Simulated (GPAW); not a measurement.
# The Cl K absorption edge of CdCl₂

CdCl₂ in the trigonal space group R3̄m; a = 3.850 Å and c = 17.460 Å. Nearest to the absorbing atom are three Cd at 2.66 Å. The Cl K edge was computed with LDA in GPAW, from dipole transitions into the empty bands. One of the 12 atoms of the repeated cell carries a full core hole. The lines are broadened by a Gaussian of 0.9 eV full width that widens to 3.5 eV at 25 eV.

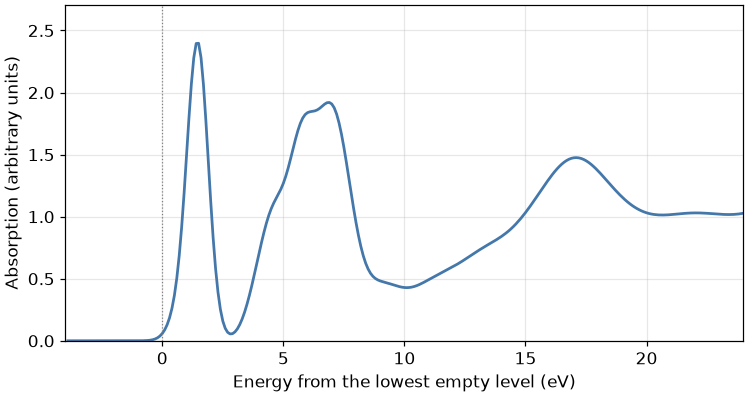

**At what energy does the curve first reach half of its greatest height?** At about 0.9 eV.

**At what energy does the absorption peak in the range shown?** 1.5 eV above the lowest empty level.

**Where does the second highest maximum lie, and how high is it beside the highest?** At 6.9 eV, with 80 % of the height.

**Which states does this edge probe?** The dipole rule lets the 1s electron go into empty p states of the Cl atom alone.

The cell is small for a core hole: its images are 7.3 Å away.

Measured cost of the runs behind these results (GPAW, LDA, CdCl2, cutoff 430 eV), all on 4 MPI ranks of Arm Neoverse V2, shared host:

| run | atoms | k-mesh | spectrum's k-mesh | empty bands | core hole | wall time |
| --- | --- | --- | --- | --- | --- | --- |
| SCF | 3 | 8×8×8 | – | – | – | 30 s |
| core-level spectrum | 12 | 3×3×3 | 4×4×4 | 180 | FCH | 5.1 min |
